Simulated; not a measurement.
# FeNi3: structure and electronic properties

This session takes FeNi3 and sets out to relax cell and atoms, see whether it has a gap, which orbitals make up the states near it and how charge is shared and compare with the cell as listed.

Program: an electronic-structure code. Level of theory: DFT PBE, scalar-relativistic, plane waves, PAW. These are calculated values, not measurements.

2 further runs of the same task are left out: 2 that didn't finish.

## 1. The starting structure

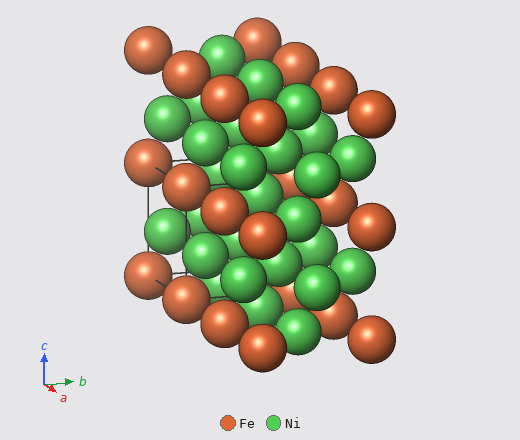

Start, viewed slightly off an axis; iron orange, nickel green. 3×1×2 cells are drawn. Atoms on the faces are drawn again on the opposite ones.

Structure file:

```
CELL_PARAMETERS angstrom
3.54500 0.00000 0.00000
0.00000 3.54500 0.00000
0.00000 0.00000 3.54500
ATOMIC_POSITIONS crystal
Fe 0.00000 0.00000 0.00000
Ni 0.00000 0.50000 0.50000
Ni 0.50000 0.00000 0.50000
Ni 0.50000 0.50000 0.00000
```

The structure comes from the Crystallography Open Database.

## 2. Probe: one point at the start

Input file input.yaml:

```yaml
crystal:
  lattice:
    - [3.545, 0.0, 0.0]
    - [0.0, 3.545, 0.0]
    - [0.0, 0.0, 3.545]
  atoms:
    - { symbol: Fe, position: [0.0, 0.0, 0.0], spin: 4.0 }
    - { symbol: Ni, position: [0.0, 0.5, 0.5], spin: 2.0 }
    - { symbol: Ni, position: [0.5, 0.0, 0.5], spin: 2.0 }
    - { symbol: Ni, position: [0.5, 0.5, 0.0], spin: 2.0 }
basis:
  ecutwfc: 420
kpoints:
  mp_grid: { grid: [6, 6, 6] }
hamiltonian:
  xc: pbe
scf:
  occupations: { method: gaussian, width: 0.1 }
  lower_state_search: "off"
output:
  forces: true
  stress: true
  eigenvalues: true
  populations: true
magnetization:
  spin_polarized: true
```

Launch:

```sh
$ dft run input.yaml --threads 1 --pin off --max-ram 2560MiB --backend cpu --events-out ev --progress --plain --runs-dir out
```

Standard output, cut to the lines that bear on the results:

```text
[...]
SCF converged after 16 iterations
Magnetization: 4.8916 μB (37.4458 up, 32.5542 down)
Absolute magnetization: 5.4020 μB (∫|ρ↑−ρ↓|, with the PAW one-centre terms)
Spin contamination: 0.1018 ħ² per cell (⟨S²⟩ above its minimum at these occupations)
Per-site moments (μB) at R_I (Å): [(2.9220064743882572, 1.0340110849638533), (0.7099478416124955, 1.0340110849638533), (0.7099478416124966, 1.0340110849638533), (0.7099478416124967, 1.0340110849638533)]
Free energy (F): -22000.026045 eV
[...]
E sigma→0 (E₀):  -22000.019156 eV
Entropy (-TS):   -0.013778 eV (-3.445 meV/atom)
Fermi energy:    18.263965 eV
[...]
--- Forces (eV/Å), atoms counted from 1 ---
  atom   1  Fe    -0.00000000     0.00000000     0.00000000
  atom   2  Ni     0.00000000     0.00000000    -0.00000000
  atom   3  Ni     0.00000000    -0.00000000    -0.00000000
  atom   4  Ni     0.00000000    -0.00000000     0.00000000
[...]
--- Stress (GPa, compression-positive) ---
       -0.016053      -0.000000       0.000000
       -0.000000      -0.016053       0.000000
        0.000000       0.000000      -0.016053
  P = ⅓ Tr σ = -0.0161 GPa (-0.161 kbar)
--- Band table (eV; the first three rows and the last of 40) ---
[...]
--- Löwdin populations: 4 sites ---
  site symbol       q [e]    m [muB]
     0     Fe     15.7003     2.9621
     1     Ni     17.7962     0.7040
     2     Ni     17.7962     0.7040
     3     Ni     17.7962     0.7040
  spilling = 0.013015 (of n_electrons = 70.000000)
```

Wall time 4.3 s (1 thread of Intel Xeon Platinum 8559C (Emerald Rapids), shared host); peak memory 0.48 GiB.

Site by site:

| atom | moment in the atom's sphere (μB) | Löwdin electrons |
| --- | --- | --- |
| Fe1 | 2.92 | 15.70 |
| Ni2 | 0.71 | 17.80 |
| Ni3 | 0.71 | 17.80 |
| Ni4 | 0.71 | 17.80 |

The Löwdin counts miss 0.91 of the 70 electrons, which the atomic orbitals do not span, so they are no charges.

From the probe: pressure 0.0 GPa, largest force 0.00 eV/Å, gap on this mesh none (metal). By this gap the next run takes a mesh of 12×12×12.

## 3. Relaxing cell and atoms

Input file input.yaml:

```yaml
crystal:
  lattice:
    - [3.545, 0.0, 0.0]
    - [0.0, 3.545, 0.0]
    - [0.0, 0.0, 3.545]
  atoms:
    - { symbol: Fe, position: [0.0, 0.0, 0.0], spin: 3.21 }
    - { symbol: Ni, position: [0.0, 0.5, 0.5], spin: 0.78 }
    - { symbol: Ni, position: [0.5, 0.0, 0.5], spin: 0.78 }
    - { symbol: Ni, position: [0.5, 0.5, 0.0], spin: 0.78 }
basis:
  ecutwfc: 420
kpoints:
  mp_grid: { grid: [12, 12, 12] }
hamiltonian:
  xc: pbe
scf:
  occupations: { method: gaussian, width: 0.1 }
output:
  forces: true
  stress: true
  eigenvalues: true
  populations: true
  write_density: true
  write_potential: true
  elf: true
  volumetric_format: npy
magnetization:
  spin_polarized: true
relax:
  adjacent_minimum: "off"
  f_tol: 0.005
  max_steps: 80
  cell: { stress_tol: 0.05 }
```

Launch:

```sh
$ dft run input.yaml --threads 1 --pin off --max-ram 2560MiB --backend cpu --events-out ev --progress --plain --runs-dir out
```

Standard output:

```text
Warning: RAYON_NUM_THREADS=1 ignored (pool sized by the plan → 1); use --threads N
Engine: dft, x86_64-unknown-linux-gnu
Pseudopotentials: kind: paw
Pseudopotential: Fe, paw, valence charge 16, recommended cutoff 420 eV (normal), Fe.paw
Pseudopotential: Ni, paw, valence charge 18, recommended cutoff 420 eV (normal), Ni.paw
Functional definition: PBE
  parameter kappa = 0.804
  parameter beta = 0.06672455060314922
  exchange = pbe_x(kappa = kappa, mu = beta*pi^2/3)
  correlation = pbe_c(beta = beta)
Crystal: 4 atoms, lattice volume = 44.550 Å³
Basis set: ecut = 420 eV, 895 PW (Γ), exchange–correlation on 48×48×48 points (8 copies of the dense FFT grid, shifted against one another)
Bands: 46, of which v1, the nominal top of the filled ones, is band 35 counted from 1 (34 counted from 0)
Symmetry: 48 space group operations
Space group: Pm-3m (ITA 221), of the structure as read, at distance tolerance 3.5e-5 Å
Magnetic group: BNS 221.92 (UNI 1594), of the structure as read, at distance tolerance 3.5e-5 Å
k-points: 84 of 1728
Non-local potential: Fe, projectors of the file, l = 0: 3, l = 1: 2, l = 2: 3, l = 3: 1
Non-local potential: Ni, projectors of the file, l = 0: 3, l = 1: 2, l = 2: 3, l = 3: 1
PAW form: soft (Blöchl's): semilocal exchange-correlation on the pseudo side does not see the compensation charge
PAW one-centre angular grid: Fe, 590 points (default); XC on 64 Gauss nodes
PAW one-centre angular grid: Ni, 590 points (default); XC on 64 Gauss nodes
Initial density: superposition of atomic densities (chi_scale 0.1, normalization cell)
Starting moments: Σ|m| = 5.55 μB on 4 of 4 sites
Initial wavefunctions: pseudopotential atomic-orbital guess
Functional: x = pbe(κ = 0.804, μ = 0.2195149727645171), c = pbe(β = 0.06672455060314922)
SCF iter   1: F=—  HF=-21997.627665 eV  |F-HF|=—  |Δ(HF+E_count)|=         —  Δρ=7.26e-2 (↑2.83e-2 ↓7.26e-2)  dr2=2.70e0  dr2_m=2.75e-1  M=5.314 μB ∫|m|=5.563 μB  β_m=0.30  ethr=3.10e-3  ⟨swp⟩=5.1  Hψ=24205  notcnv=0  defer=163
Mixer restart at iter 1: flushing history
preconditioner: auto → Kerker (q_TF=auto, 2.942 Å⁻¹)  [metal: Δε(μ)=0.005 eV  Ē_g=8.923 eV  σ=0.100 eV  W_gap=0.03  n_scr=18 (ndim 8)  ℏωp=34.3 eV  f_vac=0.000  D(μ)=3.21/eV (n_scr^D=32)]
spin=Collinear: Kerker preconditioning applied to the charge; magnetization (m = ρ↑ − ρ↓) channel mixes plain (no charge-response kernel on spin).
SCF iter   2: F=—  HF=-21997.131258 eV  |F-HF|=—  |Δ(HF+E_count)|=   4.96e-1  Δρ=2.80e-2 (↑2.44e-2 ↓2.80e-2)  dr2=4.56e-1  dr2_m=1.41e-1  M=5.253 μB ∫|m|=5.566 μB  β_m=0.34  ethr=3.10e-3  ⟨swp⟩=2.6  Hψ=12459  notcnv=0  defer=691
SCF iter   3: F=—  HF=-21998.264373 eV  |F-HF|=—  |Δ(HF+E_count)|=    1.13e0  Δρ=2.00e-2 (↑2.00e-2 ↓1.55e-2)  dr2=1.91e-1  dr2_m=6.51e-2  M=5.191 μB ∫|m|=5.555 μB  β_m=0.61  ethr=6.51e-4  ⟨swp⟩=2.8  Hψ=11111  notcnv=0  defer=697
SCF iter   4: F=—  HF=-21999.799110 eV  |F-HF|=—  |Δ(HF+E_count)|=         —  Δρ=2.97e-2 (↑1.09e-2 ↓2.97e-2)  dr2=5.03e-1  dr2_m=4.47e-2  M=4.867 μB ∫|m|=5.324 μB  β_m=0.61  ethr=2.73e-4  ⟨swp⟩=2.4  Hψ=12758  notcnv=0  defer=701
Mixer restart at iter 4: flushing history
SCF iter   5: F=—  HF=-22000.025583 eV  |F-HF|=—  |Δ(HF+E_count)|=   2.26e-1  Δρ=1.21e-2 (↑1.08e-2 ↓1.21e-2)  dr2=9.18e-2  dr2_m=3.32e-3  M=4.865 μB ∫|m|=5.342 μB  β_m=0.53  ethr=2.73e-4  ⟨swp⟩=2.6  Hψ=15473  notcnv=0  defer=703
SCF iter   6: F=—  HF=-21999.994964 eV  |F-HF|=—  |Δ(HF+E_count)|=   3.06e-2  Δρ=1.13e-2 (↑4.67e-3 ↓1.13e-2)  dr2=8.77e-2  dr2_m=5.96e-3  M=4.824 μB ∫|m|=5.302 μB  β_m=0.62  ethr=1.31e-4  ⟨swp⟩=2.1  Hψ=14438  notcnv=0  defer=699
SCF iter   7: F=—  HF=-22000.013508 eV  |F-HF|=—  |Δ(HF+E_count)|=   1.85e-2  Δρ=2.54e-3 (↑1.32e-3 ↓2.54e-3)  dr2=1.87e-3  dr2_m=8.33e-4  M=4.819 μB ∫|m|=5.304 μB  β_m=0.81  ethr=1.25e-4  ⟨swp⟩=2.0  Hψ=11359  notcnv=0  defer=699
SCF iter   8: F=—  HF=-22000.016620 eV  |F-HF|=—  |Δ(HF+E_count)|=   3.11e-3  Δρ=2.02e-3 (↑1.33e-3 ↓2.02e-3)  dr2=3.81e-3  dr2_m=7.84e-5  M=4.812 μB ∫|m|=5.302 μB  β_m=0.81  ethr=2.68e-6  ⟨swp⟩=2.2  Hψ=11333  notcnv=0  defer=685
SCF iter   9: F=—  HF=-22000.016470 eV  |F-HF|=—  |Δ(HF+E_count)|=   1.50e-4  Δρ=1.29e-3 (↑6.54e-4 ↓1.29e-3)  dr2=1.28e-3  dr2_m=1.08e-4  M=4.812 μB ∫|m|=5.303 μB  β_m=0.64  ethr=2.68e-6  ⟨swp⟩=2.0  Hψ=13359  notcnv=0  defer=685
SCF iter  10: F=—  HF=-22000.016209 eV  |F-HF|=—  |Δ(HF+E_count)|=   2.61e-4  Δρ=7.53e-4 (↑2.06e-4 ↓7.53e-4)  dr2=3.08e-4  dr2_m=3.68e-5  M=4.812 μB ∫|m|=5.303 μB  β_m=0.82  ethr=1.83e-6  ⟨swp⟩=1.4  Hψ=9258  notcnv=0  defer=684
SCF iter  11: F=—  HF=-22000.016213 eV  |F-HF|=—  |Δ(HF+E_count)|=   3.91e-6  Δρ=2.43e-4 (↑9.11e-5 ↓2.43e-4)  dr2=3.86e-5  dr2_m=3.31e-6  M=4.812 μB ∫|m|=5.303 μB  β_m=0.91  ethr=4.40e-7  ⟨swp⟩=1.3  Hψ=8114  notcnv=0  defer=684
SCF iter  12: F=—  HF=-22000.016213 eV  |F-HF|=—  |Δ(HF+E_count)|=   3.22e-7  Δρ=4.40e-5 (↑3.05e-5 ↓4.40e-5)  dr2=1.78e-6  dr2_m=3.07e-8  M=4.812 μB ∫|m|=5.304 μB  β_m=0.96  ethr=5.52e-8  ⟨swp⟩=1.7  Hψ=9402  notcnv=0  defer=684
SCF iter  13: F=—  HF=-22000.016213 eV  |F-HF|=—  |Δ(HF+E_count)|=   9.88e-8  Δρ=1.24e-5 (↑7.79e-6 ↓1.24e-5)  dr2=8.95e-8  dr2_m=1.04e-8  M=4.812 μB ∫|m|=5.304 μB  β_m=0.98  ethr=2.54e-9  ⟨swp⟩=2.2  Hψ=9846  notcnv=0  defer=684
SCF iter  14: F=-22000.016213 eV  HF=-22000.016213 eV  |F-HF|=4.01e-8  |Δ(HF+E_count)|=   6.12e-9  Δρ=9.26e-6 (↑1.56e-6 ↓9.26e-6)  dr2=4.61e-8  dr2_m=8.84e-9  M=4.812 μB ∫|m|=5.304 μB  ethr=1.28e-10  ⟨swp⟩=11.1  Hψ=49124  notcnv=0
SCF 1 converged in 14 iterations: F = -22000.016213 eV  dr2 = 4.61e-8
relax step   1: F+E_penalty+E_count = -22000.01621258 eV  Δ(F+E_penalty+E_count) = +0.000e0 eV  max|allowed force component| = 4.746e-29 eV/Å  Δτ_max = 0.0000 Å  P = -0.217 GPa  Ω = 44.550 Å³  (14 SCF iters, dr2 threshold 1.00e-7 eV, accepted)
[... 14 lines left out ...]
relax step   2: F+E_penalty+E_count = -22000.01625030 eV  Δ(F+E_penalty+E_count) = -3.772e-5 eV  max|allowed force component| = 1.302e-29 eV/Å  Δτ_max = 0.0000 Å  P = -0.099 GPa  Ω = 44.523 Å³  energy of the carried Pulay correction = +1.123e-5 eV  (7 SCF iters, dr2 threshold 1.18e-7 eV, accepted)
[... 11 lines left out ...]
relax step   3: F+E_penalty+E_count = -22000.01626668 eV  Δ(F+E_penalty+E_count) = -1.638e-5 eV  max|allowed force component| = 3.182e-29 eV/Å  Δτ_max = 0.0000 Å  P = +0.000 GPa  Ω = 44.501 Å³  energy of the carried Pulay correction = +2.065e-5 eV  (7 SCF iters, dr2 threshold 2.45e-8 eV, accepted)
[... 11 lines left out ...]
relax step   4: F+E_penalty+E_count = -22000.01624599 eV  Δ(F+E_penalty+E_count) = +2.069e-5 eV  max|allowed force component| = 6.101e-29 eV/Å  Δτ_max = 0.0000 Å  P = +0.001 GPa  Ω = 44.501 Å³  stress off target by 8.21e-4 GPa  SCF on the basis re-selected at this cell (its energy is not comparable with the rows above)  (8 SCF iters)
basis re-selected at this cell: Δ(F+E_penalty+E_count) = +2.069e-5 eV, ΔP = +0.001 GPa vs the last step (what re-selecting the basis moved, of the pressure what is left beyond the Pulay correction that the steps carried, after the strain that the cell walked since its last selection, with what the two solves' SCF thresholds leave and, on support functions, any second-order correction that the steps lacked; it is no measure of the basis error at this ecutwfc). This SCF's stress stands 8.21e-4 GPa from its target on what of the cell is left free (relax.cell.stress_tol is 5.00e-2 GPa) and its largest allowed force component is 6.10e-29 eV/Å (relax.f_tol is 5.00e-3 eV/Å): within both
SCF converged after 8 iterations
Magnetization: 4.8109 μB (37.4054 up, 32.5946 down)
Absolute magnetization: 5.3045 μB (∫|ρ↑−ρ↓|, with the PAW one-centre terms)
Spin contamination: 0.1025 ħ² per cell (⟨S²⟩ above its minimum at these occupations)
Per-site moments (μB) at R_I (Å): [(2.911558652389017, 1.033628886929636), (0.683883849929224, 1.033628886929636), (0.683883849929224, 1.033628886929636), (0.6838838499292239, 1.033628886929636)]
Free energy (F): -22000.016246 eV
Harris-Foulkes:  -22000.016246 eV  (|F-HF|=1.46e-11)
Internal energy: -22000.001603 eV  (E = F + TS)
E sigma→0 (E₀):  -22000.008925 eV
Entropy (-TS):   -0.014643 eV (-3.661 meV/atom)
Fermi energy:    18.299273 eV
--- Per-component energies (eV) ---
  E_band       = -1080.695947
  E_kinetic    = 1194.208291
  E_local      = -12488.445528  (includes V_loc(G=0)·N_el)
  E_nonlocal   = 2126.095559
  E_hartree    = 5220.516499
  E_xc         = -371.928178
  E_vxc        = -479.355217  (∫ρ·V_xc dr)
  E_paw        = -6255.581068  (= ΣΔE_a)
  E_vpaw       = -1874.233555  (= ΣTr[D̂ρ^β])
  E_aug_tail   = 0.001702  (compensation charges beyond the density's cutoff)
  E_ewald      = -11424.868882
  E_smearing   = -0.014643  (= −TS)
  E_closure    = 0.000000  (closes the sum)
  Σ components = -22000.016246   (vs F -22000.016246, Δ=0.00e0)
--- Forces (eV/Å), atoms counted from 1 ---
  atom   1  Fe     0.00000000     0.00000000     0.00000000
  atom   2  Ni    -0.00000000    -0.00000000     0.00000000
  atom   3  Ni     0.00000000    -0.00000000     0.00000000
  atom   4  Ni    -0.00000000    -0.00000000     0.00000000
  max |Σ_I F_I| component: 1.60e-28 eV/Å
--- Stress (GPa, compression-positive) ---
        0.000821      -0.000000       0.000000
       -0.000000       0.000821      -0.000000
        0.000000      -0.000000       0.000821
  P = ⅓ Tr σ = 0.0008 GPa (0.008 kbar)
--- Band table (eV; the first three rows and the last of 168) ---
  k-point 0 ↑: bands = ["-85.4828", "-85.4525", "-85.4525", "-70.8811", "-45.9151", "-45.9151", "-45.9151", "-45.8473", "-45.8473", "-45.8473", "-45.7715", "-45.7715", "-45.7715", "-36.9087", "-36.9087", "-36.9087", "9.1047", "12.9511", "12.9511", "13.6129", "13.6972", "13.6972", "13.6972", "15.5713", "15.5713", "15.5713", "16.6100", "16.6100", "17.4456", "17.4456", "17.4759", "17.5794", "17.5794", "17.5794", "17.6502", "17.6502", "17.6502", "20.4430", "20.4430", "20.4430", "27.0748", "27.0748", "27.4733", "32.3499", "32.3499", "32.3499"]
[... 3 lines left out ...]
--- Relaxed structure (3 steps of the walk, 3 accepted, 1 SCFs on fresh bases) ---
  F+E_penalty+E_count = -22000.01624599 eV   max|allowed force component| = 6.101e-29 eV/Å   (the final SCF, on the basis selected at the relaxed cell)
  cell:  # Å, volume = 44.5007 Å³
    - [3.54368967359151, -4.012354050806741e-36, 4.012354050806741e-36]
    - [-4.012354050806741e-36, 3.54368967359151, 0.0]
    - [4.012354050806741e-36, 0.0, 3.54368967359151]
  atoms:
    - { symbol: Fe, position: [-4.421229284599784e-39, -8.289805012947616e-39, -1.6579610066878126e-39] }
    - { symbol: Ni, position: [1.32636880246794e-38, 0.49999999999999994, 0.49999999999999994] }
    - { symbol: Ni, position: [0.49999999999999994, -3.868575661436887e-39, 0.49999999999999994] }
    - { symbol: Ni, position: [0.49999999999999994, 0.49999999999999994, 4.9738830159457913e-39] }
--- Löwdin populations: 4 sites ---
  site symbol       q [e]    m [muB]
     0     Fe     15.6983     2.9505
     1     Ni     17.7971     0.6770
     2     Ni     17.7971     0.6770
     3     Ni     17.7971     0.6770
  spilling = 0.013006 (of n_electrons = 70.000000)
```

Wall time 63 s (1 thread of Intel Xeon Platinum 8559C (Emerald Rapids), shared host); peak memory 0.67 GiB.

Relaxation path:

| step | energy from step 1 (eV/cell) | largest force component (eV/Å) | pressure (GPa) | volume (Å³) |
| --- | --- | --- | --- | --- |
| 1 | 0.0000 | 0.0000 | -0.22 | 44.55 |
| 2 | 0.0000 | 0.0000 | -0.10 | 44.52 |
| 3 | -0.0001 | 0.0000 | 0.00 | 44.50 |
| 4 | 0.0000 | 0.0000 | 0.00 | 44.50 |

Step 1 is the start. Step 4 repeats the geometry before it on a plane-wave basis chosen anew for that cell, so its energy need not be comparable with the rows above.

|  | before | after | change |
| --- | --- | --- | --- |
| a (Å) | 3.545 | 3.544 | 0.0 % |
| b (Å) | 3.545 | 3.544 | 0.0 % |
| c (Å) | 3.545 | 3.544 | 0.0 % |
| volume (Å³/atom) | 11.14 | 11.13 | -0.1 % |
| shortest distance (Å) | 2.507 | 2.506 | 0.0 % |
| space group (0.01 Å) | Pm-3m | Pm-3m | same |

The run keeps the 48 symmetry operations of the start, so it could not have lowered the symmetry.

Site by site:

| atom | moment in the atom's sphere (μB) | Löwdin electrons |
| --- | --- | --- |
| Fe1 | 2.91 | 15.70 |
| Ni2 | 0.68 | 17.80 |
| Ni3 | 0.68 | 17.80 |
| Ni4 | 0.68 | 17.80 |

The Löwdin counts miss 0.91 of the 70 electrons, which the atomic orbitals do not span, so they are no charges.

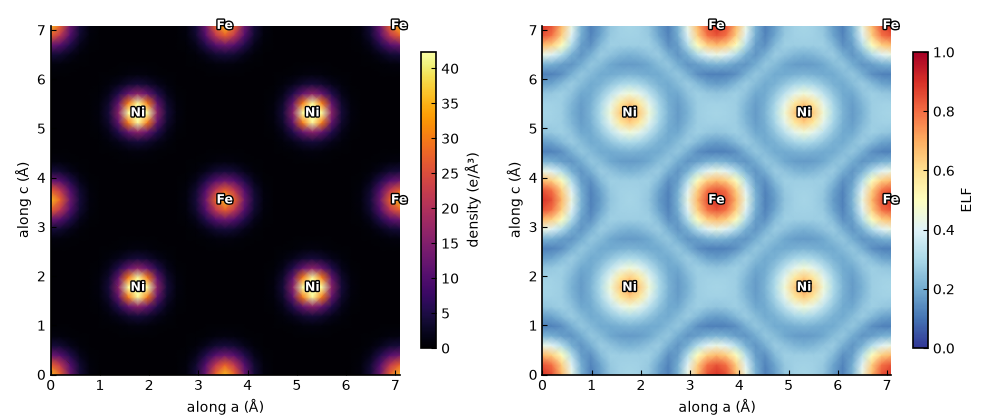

Density (left) and ELF (right) in a lattice plane of the grid's cell (edges 3.54 and 3.54 Å, at 1.000 of the third edge), which holds Fe and Ni. Only atoms in the plane are labelled; the density scale stops at 42.34 e/Å³. Both are smooth fields of the valence electrons: close to the nuclei they are not physical.

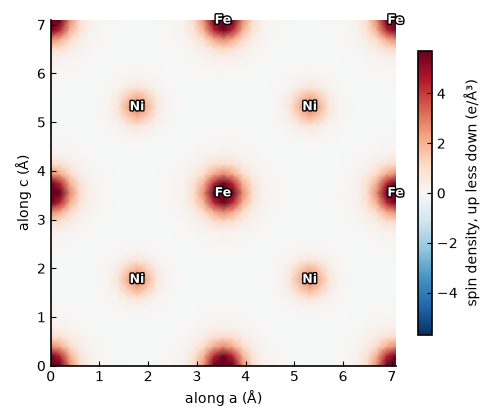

Spin density in a lattice plane of the grid's cell (edges 3.54 and 3.54 Å, at 1.000 of the third edge), which holds Fe and Ni.

(Part 1 of 3 ends here.)
